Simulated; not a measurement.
**Geometry relaxation of Si₂H₇Cl (part 1 of 2)**

- system: Si₂H₇Cl, SMILES Cl.[SiH3][SiH3]
- method: RKS PBE0-D4/def2-TZVP

Figures and captions count atoms from 1; the log counts them from 0 in places.

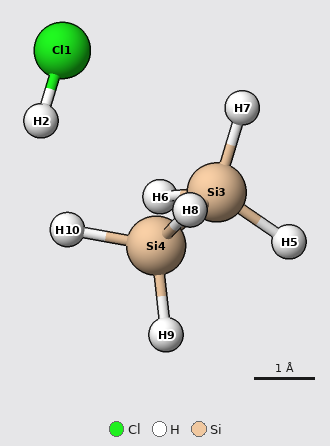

Figure 1. The starting structure (ball-and-stick view, seen at a tilt; atoms are numbered from 1 in the order of the input). Bond lengths as drawn: Cl–H 1.30 Å, H–Si 1.50 to 1.51 Å and Si–Si 2.36 Å.

**Input**
```yaml
crystal:
  periodic: [false, false, false]
  atoms:
    - {symbol: Cl, position_ang: [0.757381, -0.178366, -2.787632]}
    - {symbol: H, position_ang: [-0.459503, -0.143972, -2.322266]}
    - {symbol: Si, position_ang: [0.967594, -0.556528, 0.872842]}
    - {symbol: Si, position_ang: [-1.009352, 0.637643, 0.399761]}
    - {symbol: H, position_ang: [1.199779, -0.516561, 2.361152]}
    - {symbol: H, position_ang: [0.813158, -1.992432, 0.451663]}
    - {symbol: H, position_ang: [2.149433, 0.056542, 0.180132]}
    - {symbol: H, position_ang: [-0.733381, 2.098751, 0.174603]}
    - {symbol: H, position_ang: [-2.007473, 0.495200, 1.517932]}
    - {symbol: H, position_ang: [-1.677536, 0.099623, -0.848287]}
basis:
  gaussian: {orbitals: def2-TZVP}
hamiltonian: {xc: pbe0, dispersion: d4}
relax: {f_tol: 0.005, max_steps: 200}
```

Run as:
```bash
dft run in.yaml --threads 4 --pin off --events-out ev --progress --plain --max-ram 9574MiB
```

**What the program printed**
```
Functional definition: PBE0
  name "PBE0"
  cite "Adamo & Barone, J. Chem. Phys. 110, 6158 (1999) doi:10.1063/1.478522"
  cite "Perdew, Burke & Ernzerhof, Phys. Rev. Lett. 77, 3865 (1996) doi:10.1103/PhysRevLett.77.3865"
  parent pbe
  parameter a = 0.25
  parameter kappa = 0.804
  parameter beta = 0.06672455060314922
  exchange = (1 - a)*pbe_x(kappa = kappa, mu = beta*pi^2/3) + a*exact_x
  correlation = pbe_c(beta = beta)
1112 factors; their error is unknown
mean field evaluation 1: about -28380.8856 eV, gradient 1.3e1 eV
mean field evaluation 2: about -28381.2747 eV, gradient 8.1e0 eV
mean field evaluation 4: about -28381.4167 eV, gradient 3.4e-1 eV
mean field evaluation 8: about -28381.5201 eV, gradient 6.5e-3 eV
mean field -28381.52011134 eV, -1043.0016264064 hartree, gradient 6.4e-5 eV, S^2 0.000000; 0 other end points of the search recorded, 0 dependent functions left out
the calculation of the forces begins
reference -28381.52014722 eV, -1043.0016277251 hartree; 26, 26 occupied and 127, 127 virtual orbitals, 1112 factors
relax step   1: F+E_penalty+E_count = -28381.69408837 eV  Δ(F+E_penalty+E_count) = +0.000e0 eV  max|allowed force component| = 5.405e-1 eV/Å  Δτ_max = 0.0000 Å  (22 SCF iters, accepted)
these checks for a lower state are left out or cut short: starts, cluster_reference, orbital_swaps, neighbouring_geometries, increment
1112 factors; their error is unknown
mean field evaluation 16: about -28381.5503 eV, gradient 1.7e-1 eV
mean field -28381.55040808 eV, -1043.0027397911 hartree, gradient 2.5e-5 eV, S^2 0.000000; 0 other end points of the search recorded, 0 dependent functions left out
[... from here on the field's lines of each further geometry are left out, up to the last ...]
relax step   2: F+E_penalty+E_count = -28381.71794720 eV  Δ(F+E_penalty+E_count) = -2.386e-2 eV  max|allowed force component| = 5.845e-1 eV/Å  Δτ_max = 0.1958 Å  (26 SCF iters, accepted)
relax step   3: F+E_penalty+E_count = -28381.72108144 eV  Δ(F+E_penalty+E_count) = -3.134e-3 eV  max|allowed force component| = 5.622e-1 eV/Å  Δτ_max = 0.0640 Å  (26 SCF iters, accepted)
relax step   4: F+E_penalty+E_count = -28381.71998350 eV  Δ(F+E_penalty+E_count) = +1.098e-3 eV  max|allowed force component| = 6.760e-1 eV/Å  Δτ_max = 0.1447 Å  (27 SCF iters, rejected (line search))
relax step   5: F+E_penalty+E_count = -28381.72936489 eV  Δ(F+E_penalty+E_count) = -8.283e-3 eV  max|allowed force component| = 7.528e-2 eV/Å  Δτ_max = 0.0709 Å  (26 SCF iters, accepted)
relax step   6: F+E_penalty+E_count = -28381.73061121 eV  Δ(F+E_penalty+E_count) = -1.246e-3 eV  max|allowed force component| = 1.834e-2 eV/Å  Δτ_max = 0.0349 Å  (26 SCF iters, accepted)
relax step   7: F+E_penalty+E_count = -28381.73238305 eV  Δ(F+E_penalty+E_count) = -1.772e-3 eV  max|allowed force component| = 4.113e-2 eV/Å  Δτ_max = 0.0619 Å  (26 SCF iters, accepted)
relax step   8: F+E_penalty+E_count = -28381.72013961 eV  Δ(F+E_penalty+E_count) = +1.224e-2 eV  max|allowed force component| = 7.028e-1 eV/Å  Δτ_max = 0.1959 Å  (26 SCF iters, rejected (line search))
relax step   9: F+E_penalty+E_count = -28381.73540185 eV  Δ(F+E_penalty+E_count) = -3.019e-3 eV  max|allowed force component| = 5.308e-2 eV/Å  Δτ_max = 0.0955 Å  (25 SCF iters, accepted)
relax step  10: F+E_penalty+E_count = -28381.73424142 eV  Δ(F+E_penalty+E_count) = +1.160e-3 eV  max|allowed force component| = 3.292e-1 eV/Å  Δτ_max = 0.0977 Å  (26 SCF iters, rejected (line search))
relax step  11: F+E_penalty+E_count = -28381.73625500 eV  Δ(F+E_penalty+E_count) = -8.531e-4 eV  max|allowed force component| = 7.479e-2 eV/Å  Δτ_max = 0.0488 Å  (26 SCF iters, accepted)
relax step  12: F+E_penalty+E_count = -28381.73774303 eV  Δ(F+E_penalty+E_count) = -1.488e-3 eV  max|allowed force component| = 3.725e-2 eV/Å  Δτ_max = 0.0500 Å  (26 SCF iters, accepted)
relax step  13: F+E_penalty+E_count = -28381.73845439 eV  Δ(F+E_penalty+E_count) = -7.114e-4 eV  max|allowed force component| = 1.334e-1 eV/Å  Δτ_max = 0.0732 Å  (25 SCF iters, accepted)
relax step  14: F+E_penalty+E_count = -28381.73890294 eV  Δ(F+E_penalty+E_count) = -4.485e-4 eV  max|allowed force component| = 1.062e-1 eV/Å  Δτ_max = 0.0419 Å  (26 SCF iters, accepted)
relax step  15: F+E_penalty+E_count = -28381.73999599 eV  Δ(F+E_penalty+E_count) = -1.093e-3 eV  max|allowed force component| = 3.739e-2 eV/Å  Δτ_max = 0.0684 Å  (25 SCF iters, accepted)
relax step  16: F+E_penalty+E_count = -28381.74062075 eV  Δ(F+E_penalty+E_count) = -6.248e-4 eV  max|allowed force component| = 5.886e-3 eV/Å  Δτ_max = 0.0338 Å  (26 SCF iters, accepted)
relax step  17: F+E_penalty+E_count = -28381.74092536 eV  Δ(F+E_penalty+E_count) = -3.046e-4 eV  max|allowed force component| = 1.225e-1 eV/Å  Δτ_max = 0.1100 Å  (26 SCF iters, accepted)
relax step  18: F+E_penalty+E_count = -28381.74170539 eV  Δ(F+E_penalty+E_count) = -7.800e-4 eV  max|allowed force component| = 5.163e-2 eV/Å  Δτ_max = 0.0210 Å  (26 SCF iters, accepted)
relax step  19: F+E_penalty+E_count = -28381.74215778 eV  Δ(F+E_penalty+E_count) = -4.524e-4 eV  max|allowed force component| = 5.552e-3 eV/Å  Δτ_max = 0.0258 Å  (27 SCF iters, accepted)
relax step  20: F+E_penalty+E_count = -28381.74261607 eV  Δ(F+E_penalty+E_count) = -4.583e-4 eV  max|allowed force component| = 3.998e-2 eV/Å  Δτ_max = 0.1018 Å  (25 SCF iters, accepted)
relax step  21: F+E_penalty+E_count = -28381.74280843 eV  Δ(F+E_penalty+E_count) = -1.924e-4 eV  max|allowed force component| = 2.813e-2 eV/Å  Δτ_max = 0.0446 Å  (26 SCF iters, accepted)
relax step  22: F+E_penalty+E_count = -28381.74288254 eV  Δ(F+E_penalty+E_count) = -7.411e-5 eV  max|allowed force component| = 1.430e-2 eV/Å  Δτ_max = 0.0088 Å  (22 SCF iters, accepted)
relax step  23: F+E_penalty+E_count = -28381.74293752 eV  Δ(F+E_penalty+E_count) = -5.498e-5 eV  max|allowed force component| = 6.293e-4 eV/Å  Δτ_max = 0.0095 Å  (21 SCF iters, accepted)
relax step  24: F+E_penalty+E_count = -28381.74295570 eV  Δ(F+E_penalty+E_count) = -1.818e-5 eV  max|allowed force component| = 4.865e-3 eV/Å  Δτ_max = 0.0164 Å  (26 SCF iters, accepted)
the calculation of the forces begins
reference -28381.57946793 eV, -1043.0038077208 hartree; 26, 26 occupied and 127, 127 virtual orbitals, 1112 factors
relax step  25: F+E_penalty+E_count = -28381.74296259 eV  Δ(F+E_penalty+E_count) = -6.890e-6 eV  max|allowed force component| = 4.512e-3 eV/Å  Δτ_max = 0.0071 Å  (21 SCF iters, accepted)
1112 factors; their error is unknown
mean field evaluation 192: about -28381.5794 eV, gradient 3.0e-5 eV
```

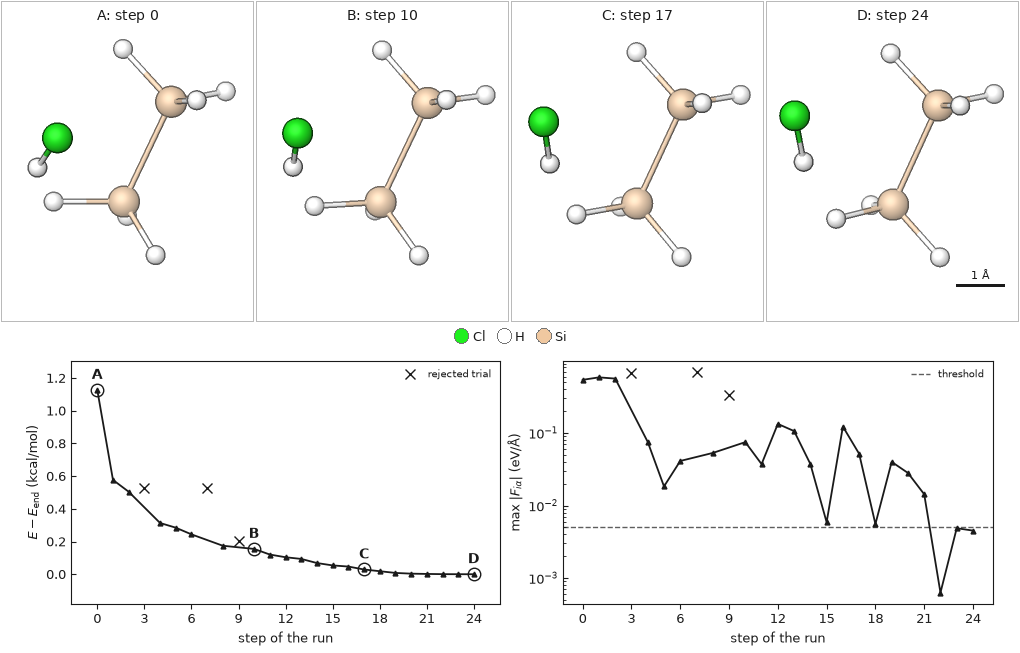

Figure 2. Frames of the relaxation (ball-and-stick view, seen at a tilt) above the curves, on which the letters mark them (the first geometry is step 0 here and step 1 in the log).

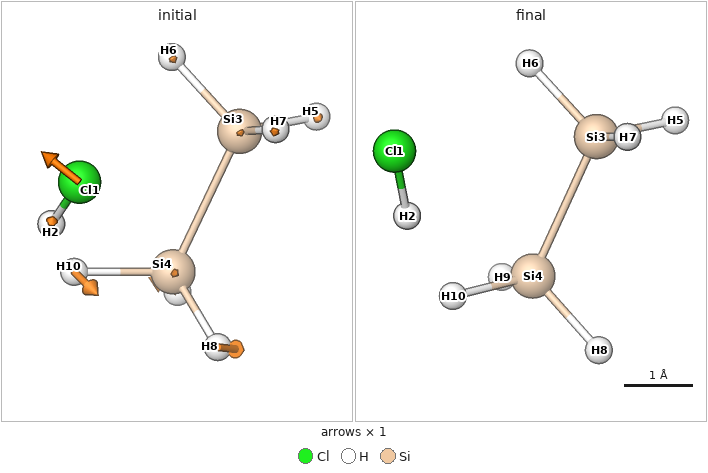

Figure 3. Before (left) and after (right) the relaxation, at one scale (ball-and-stick view, seen at a tilt). The orange arrows give the displacements, at true length. The largest move after the best rigid fit is that of Cl1, 0.75 Å. By element the largest moves are Cl 0.75 Å, H 0.72 Å, Si 0.11 Å. Distances before and after: Cl1–H2 1.303 → 1.283 Å, Si3–H5 1.507 → 1.488 Å, Si3–H6 1.504 → 1.485 Å, Si3–Si4 2.358 → 2.340 Å. The energy falls by 1.13 kcal/mol in 24 geometry steps. Largest force component: 0.54 eV/Å at the start, 0.0045 eV/Å at the end. The line search rejected the trial steps at points 3, 7, 9 (counted from 0) and went back. (Atoms are counted from 1 in the order of the input.)

```
mean field -28381.57943110 eV, -1043.0038063673 hartree, gradient 1.5e-5 eV, S^2 0.000000; 1 other end points of the search recorded, 0 dependent functions left out
the calculation of the forces begins
reference -28381.57946793 eV, -1043.0038077208 hartree; 26, 26 occupied and 127, 127 virtual orbitals, 1112 factors
Total energy: -28381.74299943 eV, -1043.0098173926 hartree
Atom 0 at     0.573775    -0.842181    -3.037413 Å, force    -0.003244     0.002318     0.002455 eV/Å
Atom 1 at    -0.311016    -0.188461    -2.376379 Å, force     0.003024    -0.002097    -0.002246 eV/Å
Atom 2 at     0.968370    -0.469143     0.872143 Å, force     0.001047    -0.001158     0.000114 eV/Å
Atom 3 at    -1.013009     0.714046     0.483622 Å, force    -0.000014     0.004512     0.001123 eV/Å
Atom 4 at     1.267933    -0.425118     2.328644 Å, force     0.000753     0.000003     0.001786 eV/Å
Atom 5 at     0.812245    -1.885054     0.451327 Å, force     0.000167    -0.001779    -0.000080 eV/Å
Atom 6 at     2.093069     0.151453     0.126326 Å, force     0.000191     0.000541    -0.000656 eV/Å
Atom 7 at    -0.869522     2.137071     0.889827 Å, force    -0.001541    -0.003173    -0.000860 eV/Å
Atom 8 at    -2.148170     0.107731     1.227852 Å, force     0.000324     0.000380    -0.000302 eV/Å
Atom 9 at    -1.373576     0.699556    -0.966048 Å, force    -0.000707     0.000454    -0.001334 eV/Å
Dipole moment:    -0.135174     0.117400     0.210596 e Å
```

**Trajectory as extended XYZ (Å, eV, eV/Å), 25 frames, from step=1 to step=25**
```
10
Properties=species:S:1:pos:R:3:forces:R:3 step=1 energy=-28381.69409
Cl    0.7574   -0.1784   -2.7876   -0.5164   0.0007   0.1259
H    -0.4595   -0.1440   -2.3223    0.5405  -0.0101  -0.2073
Si    0.9676   -0.5565    0.8728    0.1275  -0.0807   0.1026
Si   -1.0094    0.6376    0.3998   -0.1894   0.0714  -0.0214
H     1.1998   -0.5166    2.3612   -0.0428  -0.0106  -0.3124
H     0.8132   -1.9924    0.4517    0.0383   0.3055   0.0812
H     2.1494    0.0565    0.1801   -0.2433  -0.1334   0.1481
H    -0.7334    2.0988    0.1746   -0.0591  -0.2999   0.0460
H    -2.0075    0.4952    1.5179    0.2168   0.0290  -0.2364
H    -1.6775    0.0996   -0.8483    0.1279   0.1282   0.2737
10
Properties=species:S:1:pos:R:3:forces:R:3 step=2 energy=-28381.71795
Cl    0.7489   -0.2114   -2.9805   -0.5845   0.0385   0.3210
H    -0.3918   -0.1287   -2.3506    0.5676  -0.0424  -0.3249
Si    0.9556   -0.5492    0.9023    0.0504  -0.0562   0.0441
Si   -1.0142    0.6344    0.4295   -0.0920   0.0499  -0.0265
H     1.1932   -0.5147    2.3753   -0.0159   0.0036  -0.0795
H     0.8070   -1.9699    0.4760    0.0053   0.0723   0.0255
H     2.1275    0.0550    0.2134   -0.0643  -0.0185   0.0135
H    -0.7410    2.0821    0.2033   -0.0089  -0.0683   0.0303
H    -2.0022    0.4930    1.5374    0.0604   0.0022  -0.0478
H    -1.6828    0.1094   -0.8062    0.0818   0.0188   0.0443
10
Properties=species:S:1:pos:R:3:forces:R:3 step=3 energy=-28381.72108
Cl    0.7491   -0.2113   -2.9693   -0.5622   0.0359   0.2619
H    -0.4238   -0.1270   -2.4060    0.5571  -0.0392  -0.2659
Si    0.9564   -0.5502    0.9118    0.0184  -0.0120   0.0173
Si   -1.0094    0.6351    0.4323   -0.0457   0.0041  -0.0218
H     1.1919   -0.5129    2.3826   -0.0009   0.0029  -0.0389
H     0.8084   -1.9691    0.4874    0.0035   0.0340   0.0144
H     2.1225    0.0572    0.2198   -0.0235  -0.0167   0.0078
H    -0.7371    2.0818    0.2127   -0.0028  -0.0319   0.0206
H    -1.9966    0.4887    1.5372    0.0183   0.0021  -0.0316
H    -1.6613    0.1076   -0.8086    0.0378   0.0208   0.0361
10
Properties=species:S:1:pos:R:3:forces:R:3 step=4 energy=-28381.71998 accepted=F
Cl    0.6677   -0.2408   -3.0780    0.6760  -0.0728  -0.3834
H    -0.4295   -0.1375   -2.4670   -0.6485   0.0682   0.3677
Si    0.9585   -0.5449    0.9473   -0.0762   0.0657  -0.0138
Si   -1.0072    0.6390    0.4483    0.1522  -0.0514   0.0523
H     1.2197   -0.4642    2.4077    0.0269   0.0031   0.0316
H     0.7995   -1.9710    0.5660   -0.0024  -0.0340  -0.0021
H     2.1080    0.0383    0.2104    0.0042  -0.0061  -0.0001
H    -0.7265    2.0945    0.3420   -0.0292   0.0068  -0.0237
H    -2.0522    0.4247    1.4846   -0.0081  -0.0254  -0.0409
H    -1.5380    0.1619   -0.8614   -0.0949   0.0458   0.0124
10
Properties=species:S:1:pos:R:3:forces:R:3 step=5 energy=-28381.72936
Cl    0.7284   -0.2158   -2.9840    0.0753  -0.0131  -0.0471
H    -0.4423   -0.1500   -2.4704   -0.0609   0.0099   0.0349
Si    0.9590   -0.5470    0.9262   -0.0126   0.0081  -0.0025
Si   -1.0086    0.6376    0.4413    0.0280  -0.0031   0.0096
H     1.2134   -0.4884    2.3924    0.0011   0.0037  -0.0242
H     0.8030   -1.9712    0.5245    0.0027   0.0214   0.0132
H     2.1187    0.0447    0.2090   -0.0306  -0.0148   0.0147
H    -0.7325    2.0905    0.2786   -0.0123  -0.0208   0.0046
H    -2.0251    0.4576    1.5138    0.0210  -0.0103  -0.0241
H    -1.6140    0.1419   -0.8315   -0.0116   0.0190   0.0209
10
Properties=species:S:1:pos:R:3:forces:R:3 step=6 energy=-28381.73061
Cl    0.7337   -0.2400   -3.0086    0.0074  -0.0062  -0.0108
H    -0.4281   -0.1300   -2.4775   -0.0013   0.0032   0.0080
Si    0.9560   -0.5463    0.9291   -0.0093   0.0144  -0.0179
Si   -1.0096    0.6376    0.4455    0.0183  -0.0131   0.0173
H     1.2151   -0.4846    2.3926    0.0018   0.0074   0.0041
H     0.8016   -1.9699    0.5305   -0.0040  -0.0046   0.0059
H     2.1111    0.0451    0.2078   -0.0006  -0.0049  -0.0006
H    -0.7387    2.0904    0.2872   -0.0007   0.0056   0.0061
H    -2.0210    0.4498    1.5189   -0.0058  -0.0070  -0.0017
H    -1.6199    0.1478   -0.8256   -0.0059   0.0053  -0.0105
```

Run time: the PBE0-D4/def2-TZVP relaxation behind this (10 atoms in its input) took 34 s on 4 threads of Intel Xeon 6975P-C. The host was shared, and the program was a development build.
